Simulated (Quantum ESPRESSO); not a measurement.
# Geometry relaxation of Cr (part 1 of 2)

Cr (Cmcm, 2 atoms in the cell), computed with Kohn-Sham DFT of a periodic cell, PBEsol, GBRV 1.5 PBEsol, spin-polarised (Quantum ESPRESSO 7.5).

The structure derives from a Materials Project entry.

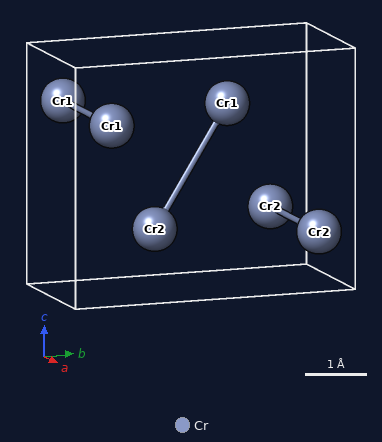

*The starting structure (ball-and-stick view of the cell 2 times as large as that of the calculation, set on its symmetry axes, seen slightly off an axis; atoms are numbered from 1 in the order of the input). An atom can appear more than once, as a periodic image.*

**Input file**
```
&CONTROL
  calculation = 'relax'
  prefix = 'pwscf'
  outdir = './tmp'
  pseudo_dir = './pseudo'
  tprnfor = .true.
  tstress = .true.
  disk_io = 'low'
  nstep = 40
  forc_conv_thr = 0.0004
  etot_conv_thr = 1d-05
/
&SYSTEM
  ibrav = 0
  nat = 2
  ntyp = 1
  ecutwfc = 45
  ecutrho = 360
  nbnd = 24
  occupations = 'smearing'
  smearing = 'fd'
  degauss = 0.00367493
  nspin = 2
  starting_magnetization(1) = 0.2143
/
&ELECTRONS
  conv_thr = 4d-10
  electron_maxstep = 120
  mixing_beta = 0.3
/
&IONS
  ion_dynamics = 'bfgs'
/
ATOMIC_SPECIES
Cr    51.9961 cr_pbesol_v1.5.uspp.F.UPF
CELL_PARAMETERS bohr
   2.1892874185   -4.6620018194    0.0000000000
   2.1892874185    4.6620018194    0.0000000000
   0.0000000000    0.0000000000    7.6804341840
ATOMIC_POSITIONS bohr
Cr     2.1892874185   -3.4548471242    5.7603256380
Cr     2.1892874185    3.4548471242    1.9201085460
K_POINTS automatic
6 6 3 0 0 0
```

Run on 2 threads of Arm Neoverse V1, 24 GiB of memory available, shared host.

Launched with:
```bash
OMP_NUM_THREADS=1 mpirun -n 2 pw.x -nk 2 -in pw.in > pw.out
```

**What the program printed**
```
This program is part of the open-source Quantum ESPRESSO suite
     for quantum simulation of materials; please cite
         "P. Giannozzi et al., J. Phys.:Condens. Matter 21 395502 (2009);
         "P. Giannozzi et al., J. Phys.:Condens. Matter 29 465901 (2017);
         "P. Giannozzi et al., J. Chem. Phys. 152 154105 (2020);
          URL
     in publications or presentations arising from this work. More details at

     Message from routine setup:
     using ibrav=0 with symmetry is DISCOURAGED, use correct ibrav instead

     K-points division:     npool     =       2
     Subspace diagonalization in iterative solution of the eigenvalue problem:
     a serial algorithm will be used

     G-vector sticks info
     --------------------
     sticks:   dense  smooth     PW     G-vecs:    dense   smooth      PW
     Sum         589     291    109                18099     6387    1451

     Using Slab Decomposition

     bravais-lattice index     =            0
     lattice parameter (alat)  =       5.1505  a.u.
     unit-cell volume          =     156.7801 (a.u.)^3
     number of atoms/cell      =            2
     number of atomic types    =            1
     number of electrons       =        28.00
     number of Kohn-Sham states=           24
     kinetic-energy cutoff     =      45.0000  Ry
     charge density cutoff     =     360.0000  Ry
     scf convergence threshold =      4.0E-10
     mixing beta               =       0.3000
     number of iterations used =            8  plain     mixing
     energy convergence thresh.=      1.0E-05
     force convergence thresh. =      4.0E-04
     Exchange-correlation= SLA  PW   PSX  PSC
                           (   1   4  10   8   0   0   0)
     nstep                     =           40

     celldm(1)=   5.150460  celldm(2)=   0.000000  celldm(3)=   0.000000
     celldm(4)=   0.000000  celldm(5)=   0.000000  celldm(6)=   0.000000

     crystal axes: (cart. coord. in units of alat)
               a(1) = (   0.425066  -0.905162   0.000000 )
               a(2) = (   0.425066   0.905162   0.000000 )
               a(3) = (   0.000000   0.000000   1.491213 )

     reciprocal axes: (cart. coord. in units 2 pi/alat)
               b(1) = (  1.176287 -0.552387  0.000000 )
               b(2) = (  1.176287  0.552387 -0.000000 )
               b(3) = ( -0.000000  0.000000  0.670595 )

     PseudoPot. # 1 for Cr read from file:
     cr_pbesol_v1.5.uspp.F.UPF
     Pseudo is Ultrasoft + core correction, Zval = 14.0
     Generated by new atomic code, or converted to UPF format
     Using radial grid of  857 points,  6 beta functions with:
                l(1) =   0
                l(2) =   0
                l(3) =   1
                l(4) =   1
                l(5) =   2
                l(6) =   2
     Q(r) pseudized with  8 coefficients,  rinner =    0.950   0.950   0.950
                                                       0.950   0.950

     atomic species   valence    mass     pseudopotential
     Cr               14.00    51.99610     Cr( 1.00)

     Starting magnetic structure
     atomic species   magnetization
     Cr              0.214

      8 Sym. Ops., with inversion, found ( 4 have fractional translation)

   Cartesian axes

     site n.     atom                  positions (alat units)
         1        Cr     tau(   1) = (   0.4250664  -0.6707842   1.1184099  )
         2        Cr     tau(   2) = (   0.4250664   0.6707842   0.3728033  )

     number of k points=    26  Fermi-Dirac smearing, width (Ry)=  0.0037
                       cart. coord. in units 2pi/alat
        k(    1) = (   0.0000000   0.0000000   0.0000000), wk =   0.0092593
        k(    2) = (   0.0000000   0.0000000   0.2235316), wk =   0.0185185
        k(    3) = (   0.1960478   0.0920645   0.0000000), wk =   0.0370370
        k(    4) = (   0.1960478   0.0920645   0.2235316), wk =   0.0740741
        k(    5) = (   0.3920956   0.1841291   0.0000000), wk =   0.0370370
        k(    6) = (   0.3920956   0.1841291   0.2235316), wk =   0.0740741
        k(    7) = (  -0.5881434  -0.2761936   0.0000000), wk =   0.0185185
        k(    8) = (  -0.5881434  -0.2761936   0.2235316), wk =   0.0370370
        k(    9) = (   0.3920956   0.0000000   0.0000000), wk =   0.0185185
        k(   10) = (   0.3920956   0.0000000   0.2235316), wk =   0.0370370
        k(   11) = (   0.5881434   0.0920645   0.0000000), wk =   0.0370370
        k(   12) = (   0.5881434   0.0920645   0.2235316), wk =   0.0740741
        k(   13) = (  -0.3920956  -0.3682581   0.0000000), wk =   0.0370370
        k(   14) = (  -0.3920956  -0.3682581   0.2235316), wk =   0.0740741
        k(   15) = (  -0.1960478  -0.2761936   0.0000000), wk =   0.0370370
        k(   16) = (  -0.1960478  -0.2761936   0.2235316), wk =   0.0740741
        k(   17) = (   0.0000000  -0.1841291   0.0000000), wk =   0.0185185
        k(   18) = (   0.0000000  -0.1841291   0.2235316), wk =   0.0370370
        k(   19) = (   0.7841913   0.0000000   0.0000000), wk =   0.0185185
        k(   20) = (   0.7841913   0.0000000   0.2235316), wk =   0.0370370
        k(   21) = (  -0.1960478  -0.4603227   0.0000000), wk =   0.0370370
        k(   22) = (  -0.1960478  -0.4603227   0.2235316), wk =   0.0740741
        k(   23) = (  -0.0000000  -0.3682581   0.0000000), wk =   0.0185185
        k(   24) = (  -0.0000000  -0.3682581   0.2235316), wk =   0.0370370
        k(   25) = (  -1.1762869   0.0000000   0.0000000), wk =   0.0092593
        k(   26) = (  -1.1762869   0.0000000   0.2235316), wk =   0.0185185

     Dense  grid:    18099 G-vectors     FFT dimensions: (  32,  32,  48)

     Smooth grid:     6387 G-vectors     FFT dimensions: (  24,  24,  36)

     Check: negative core charge=   -0.000013
     Generating pointlists ...
     new r_m :   0.3507 (alat units)  1.8062 (a.u.) for type    1

     Initial potential from superposition of free atoms

     starting charge      26.0000, renormalised to      28.0000

     negative rho (up, down):  1.006E-03 6.508E-04
     Starting wfcs are   20 randomized atomic wfcs +    4 random wfcs

     Self-consistent Calculation

     iteration #  1     ecut=    45.00 Ry     beta= 0.30
     Davidson diagonalization with overlap
     ethr =  1.00E-02,  avg # of iterations =  5.7

     negative rho (up, down):  1.101E-03 1.352E-03

     total energy              =    -350.18232306 Ry
     estimated scf accuracy    <       4.15797094 Ry

     total magnetization       =     1.80 Bohr mag/cell
     absolute magnetization    =     1.81 Bohr mag/cell

     iteration #  2     ecut=    45.00 Ry     beta= 0.30
     Davidson diagonalization with overlap
     ethr =  1.00E-02,  avg # of iterations =  2.0

     negative rho (up, down):  8.823E-04 1.913E-03

     total energy              =    -350.61887483 Ry
     estimated scf accuracy    <       0.25209204 Ry

     total magnetization       =     2.22 Bohr mag/cell
     absolute magnetization    =     2.23 Bohr mag/cell

     iteration #  3     ecut=    45.00 Ry     beta= 0.30
     Davidson diagonalization with overlap
     ethr =  9.00E-04,  avg # of iterations =  2.4

     negative rho (up, down):  0.000E+00 1.867E-03

     total energy              =    -350.69876918 Ry
     estimated scf accuracy    <       0.04927140 Ry

     total magnetization       =     2.05 Bohr mag/cell
     absolute magnetization    =     2.05 Bohr mag/cell

     iteration #  4     ecut=    45.00 Ry     beta= 0.30
     Davidson diagonalization with overlap
     ethr =  1.76E-04,  avg # of iterations =  2.6

     negative rho (up, down):  3.434E-04 1.994E-03

     total energy              =    -350.64491439 Ry
     estimated scf accuracy    <       0.28212718 Ry

     total magnetization       =     0.71 Bohr mag/cell
     absolute magnetization    =     0.73 Bohr mag/cell

     iteration #  5     ecut=    45.00 Ry     beta= 0.30
     Davidson diagonalization with overlap
     ethr =  1.76E-04,  avg # of iterations =  3.4

     negative rho (up, down):  2.205E-04 2.619E-03

     total energy              =    -350.72787701 Ry
     estimated scf accuracy    <       0.03322890 Ry

     total magnetization       =     0.83 Bohr mag/cell
     absolute magnetization    =     0.84 Bohr mag/cell

     iteration #  6     ecut=    45.00 Ry     beta= 0.30
     Davidson diagonalization with overlap
     ethr =  1.19E-04,  avg # of iterations =  1.0

     negative rho (up, down):  5.196E-04 1.542E-03

     total energy              =    -350.72511148 Ry
     estimated scf accuracy    <       0.03980570 Ry

     total magnetization       =     1.08 Bohr mag/cell
     absolute magnetization    =     1.09 Bohr mag/cell

     iteration #  7     ecut=    45.00 Ry     beta= 0.30
     Davidson diagonalization with overlap
     ethr =  1.19E-04,  avg # of iterations =  1.6

     negative rho (up, down):  7.300E-04 9.519E-04

     total energy              =    -350.73011570 Ry
     estimated scf accuracy    <       0.00530147 Ry

     total magnetization       =     0.72 Bohr mag/cell
     absolute magnetization    =     0.73 Bohr mag/cell

     iteration #  8     ecut=    45.00 Ry     beta= 0.30
     Davidson diagonalization with overlap
     ethr =  1.89E-05,  avg # of iterations =  1.7

     negative rho (up, down):  7.284E-04 9.543E-04

     total energy              =    -350.73344361 Ry
     estimated scf accuracy    <       0.00062169 Ry

     total magnetization       =     0.29 Bohr mag/cell
     absolute magnetization    =     0.29 Bohr mag/cell

     iteration #  9     ecut=    45.00 Ry     beta= 0.30
     Davidson diagonalization with overlap
     ethr =  2.22E-06,  avg # of iterations =  1.5

     negative rho (up, down):  7.986E-04 8.809E-04

     total energy              =    -350.73333638 Ry
     estimated scf accuracy    <       0.00065605 Ry

     total magnetization       =     0.29 Bohr mag/cell
     absolute magnetization    =     0.30 Bohr mag/cell

     iteration # 10     ecut=    45.00 Ry     beta= 0.30
     Davidson diagonalization with overlap
     ethr =  2.22E-06,  avg # of iterations =  1.5

     negative rho (up, down):  8.154E-04 8.613E-04

     total energy              =    -350.73373381 Ry
     estimated scf accuracy    <       0.00014451 Ry

     total magnetization       =     0.15 Bohr mag/cell
     absolute magnetization    =     0.15 Bohr mag/cell

[... 55 further cycles ...]
     iteration # 14     ecut=    45.00 Ry     beta= 0.30
     Davidson diagonalization with overlap
     ethr =  6.92E-08,  avg # of iterations =  2.0

     negative rho (up, down):  1.067E-03 1.090E-03

     total energy              =    -350.73400498 Ry
     estimated scf accuracy    <       0.00001100 Ry

     total magnetization       =     0.07 Bohr mag/cell
     absolute magnetization    =     0.07 Bohr mag/cell

     iteration # 15     ecut=    45.00 Ry     beta= 0.30
     Davidson diagonalization with overlap
     ethr =  3.93E-08,  avg # of iterations =  2.0

     negative rho (up, down):  1.071E-03 1.083E-03

     total energy              =    -350.73405283 Ry
     estimated scf accuracy    <       0.00000068 Ry

     total magnetization       =     0.02 Bohr mag/cell
     absolute magnetization    =     0.02 Bohr mag/cell

     iteration # 16     ecut=    45.00 Ry     beta= 0.30
     Davidson diagonalization with overlap
     ethr =  2.44E-09,  avg # of iterations =  2.0

     negative rho (up, down):  1.076E-03 1.080E-03

     total energy              =    -350.73405372 Ry
     estimated scf accuracy    <       0.00000028 Ry

     total magnetization       =     0.01 Bohr mag/cell
     absolute magnetization    =     0.01 Bohr mag/cell

     iteration # 17     ecut=    45.00 Ry     beta= 0.30
     Davidson diagonalization with overlap
     ethr =  9.91E-10,  avg # of iterations =  2.1

     negative rho (up, down):  1.079E-03 1.075E-03

     total energy              =    -350.73405415 Ry
     estimated scf accuracy    <       0.00000038 Ry

     total magnetization       =     0.00 Bohr mag/cell
     absolute magnetization    =     0.00 Bohr mag/cell

     iteration # 18     ecut=    45.00 Ry     beta= 0.30
     Davidson diagonalization with overlap
     ethr =  9.91E-10,  avg # of iterations =  1.7

     negative rho (up, down):  1.077E-03 1.076E-03

     total energy              =    -350.73405440 Ry
     estimated scf accuracy    <       0.00000002 Ry

     total magnetization       =    -0.00 Bohr mag/cell
     absolute magnetization    =     0.00 Bohr mag/cell

     iteration # 19     ecut=    45.00 Ry     beta= 0.30
     Davidson diagonalization with overlap
     ethr =  8.00E-11,  avg # of iterations =  1.6

     negative rho (up, down):  1.076E-03 1.077E-03

     total energy              =    -350.73405441 Ry
     estimated scf accuracy    <       0.00000001 Ry

     total magnetization       =    -0.00 Bohr mag/cell
     absolute magnetization    =     0.00 Bohr mag/cell

     iteration # 20     ecut=    45.00 Ry     beta= 0.30
     Davidson diagonalization with overlap
     ethr =  4.75E-11,  avg # of iterations =  1.5

     negative rho (up, down):  1.076E-03 1.077E-03

     total energy              =    -350.73405442 Ry
     estimated scf accuracy    <          1.8E-09 Ry

     total magnetization       =     0.00 Bohr mag/cell
     absolute magnetization    =     0.00 Bohr mag/cell

     iteration # 21     ecut=    45.00 Ry     beta= 0.30
     Davidson diagonalization with overlap
     ethr =  6.30E-12,  avg # of iterations =  1.1

     negative rho (up, down):  1.077E-03 1.077E-03

     total energy              =    -350.73405442 Ry
     estimated scf accuracy    <          6.8E-10 Ry

     total magnetization       =     0.00 Bohr mag/cell
     absolute magnetization    =     0.00 Bohr mag/cell

     iteration # 22     ecut=    45.00 Ry     beta= 0.30
     Davidson diagonalization with overlap
     ethr =  2.44E-12,  avg # of iterations =  1.5

     negative rho (up, down):  1.077E-03 1.077E-03

     total energy              =    -350.73405442 Ry
     estimated scf accuracy    <          2.5E-11 Ry

     total magnetization       =    -0.00 Bohr mag/cell
     absolute magnetization    =     0.00 Bohr mag/cell

     iteration # 23     ecut=    45.00 Ry     beta= 0.30
     Davidson diagonalization with overlap
     ethr =  1.00E-13,  avg # of iterations =  2.0

     negative rho (up, down):  1.077E-03 1.077E-03

     Magnetic moment per site  (integrated on atomic sphere of radius R)
     atom   1 (R=0.351)  charge= 11.8680  magn= -0.0000
     atom   2 (R=0.351)  charge= 11.8680  magn= -0.0000

     End of self-consistent calculation

 ------ SPIN UP ------------

          k = 0.0000 0.0000 0.0000 (   801 PWs)   bands (ev):

   -52.3185 -52.1082 -24.0958 -23.5406 -23.2938 -23.1454 -23.1068 -23.0839
    11.3560  14.8711  17.0997  17.3980  18.3880  19.3947  20.1177  20.1796
    20.1924  20.7507  21.0482  21.7892  28.9456  35.0794  39.7780  41.4871

          k = 0.0000 0.0000 0.2235 (   810 PWs)   bands (ev):

   -52.2666 -52.1614 -23.8686 -23.4969 -23.3728 -23.3526 -23.1010 -23.0895
    12.4909  14.5692  17.1891  17.3415  18.3214  18.5994  19.2386  19.7187
    19.7752  20.8621  21.2982  21.4229  32.6998  36.4532  38.5391  39.5628

          k = 0.1960 0.0921 0.0000 (   806 PWs)   bands (ev):

   -52.2576 -52.0676 -24.0105 -23.5574 -23.4194 -23.3576 -23.2930 -23.1546
    12.4225  15.5496  17.6309  17.7275  18.3357  18.5023  19.1671  19.6518
    19.9602  20.0760  21.6388  24.2359  28.9598  35.4468  38.2687  39.8831

          k = 0.1960 0.0921 0.2235 (   807 PWs)   bands (ev):

   -52.2106 -52.1156 -23.8366 -23.5276 -23.4559 -23.3677 -23.3400 -23.2751
    13.4306  15.3182  17.3257  17.7586  18.0964  18.5545  18.9944  19.5039
    19.6252  20.8514  21.0501  22.1333  33.2331  36.5781  38.1009  39.1593

          k = 0.3921 0.1841 0.0000 (   799 PWs)   bands (ev):

   -52.1302 -51.9892 -24.0064 -23.8823 -23.8209 -23.5566 -23.3496 -23.1905
    14.6428  15.9066  15.9792  17.8948  18.1663  18.9834  19.3098  20.3318
    20.7662  21.0089  21.4757  28.0016  28.9804  32.0024  34.2051  37.5529

          k = 0.3921 0.1841 0.2235 (   800 PWs)   bands (ev):

   -52.0952 -52.0247 -24.0251 -23.9440 -23.6626 -23.5505 -23.3762 -23.2504
    14.8910  15.5969  16.6822  17.4011  18.6540  19.0210  19.8252  20.3265
    20.4588  20.9059  21.3549  23.7823  32.6236  33.6411  35.1627  36.3654

          k =-0.5881-0.2762 0.0000 (   798 PWs)   bands (ev):

   -52.0619 -51.9533 -24.2872 -24.1368 -23.7083 -23.5645 -23.3733 -23.2253
    15.3530  15.4013  15.4254  17.8121  18.7885  19.2264  19.5083  21.0950
    21.3548  21.4425  23.5390  26.5768  30.6675  31.1304  32.9793  34.7905

          k =-0.5881-0.2762 0.2235 (   792 PWs)   bands (ev):

   -52.0348 -51.9805 -24.2797 -24.1943 -23.6339 -23.5950 -23.3444 -23.2474
    14.8406  15.3582  16.7638  16.9598  18.7811  19.1213  20.7807  20.8057
    21.5177  22.0625  22.3564  25.2624  29.9700  30.1366  33.6383  36.3290

          k = 0.3921 0.0000 0.0000 (   791 PWs)   bands (ev):

   -52.1463 -51.9875 -23.9584 -23.8980 -23.8667 -23.5090 -23.3149 -23.1560
    14.4216  16.1387  16.5002  17.1884  18.1516  18.5946  18.9217  20.1227
    20.6788  20.8434  21.7869  27.1995  29.2235  33.9907  34.0555  39.0569

          k = 0.3921 0.0000 0.2235 (   795 PWs)   bands (ev):

   -52.1069 -52.0275 -23.9649 -23.9569 -23.6586 -23.5206 -23.3449 -23.2629
    14.8932  15.6792  17.0185  17.3069  18.4267  18.6122  19.0266  20.0808
    20.5683  20.9199  21.5153  23.2659  34.3552  34.7660  34.9970  36.8647

          k = 0.5881 0.0921 0.0000 (   796 PWs)   bands (ev):

   -52.0620 -51.9533 -24.2651 -24.1423 -23.7086 -23.5596 -23.3969 -23.2250
    15.4535  15.8678  15.9244  17.5408  17.7399  19.0614  19.0625  20.6205
    21.4160  22.1654  23.8097  27.7064  30.5956  30.8810  31.4662  35.4262

          k = 0.5881 0.0921 0.2235 (   804 PWs)   bands (ev):

   -52.0349 -51.9805 -24.2506 -24.1939 -23.6551 -23.6115 -23.3468 -23.2391
    15.2292  15.6993  16.8053  16.9847  18.2153  19.1581  19.4807  20.3103
    20.9595  22.2793  24.1631  25.7992  29.9997  31.1838  32.0699  34.5363

          k =-0.3921-0.3683 0.0000 (   794 PWs)   bands (ev):
```

The PBEsol relaxation behind this (2 atoms in its input) needed 78 s on 2 MPI ranks of Arm Neoverse V1. The machine was shared with other jobs.
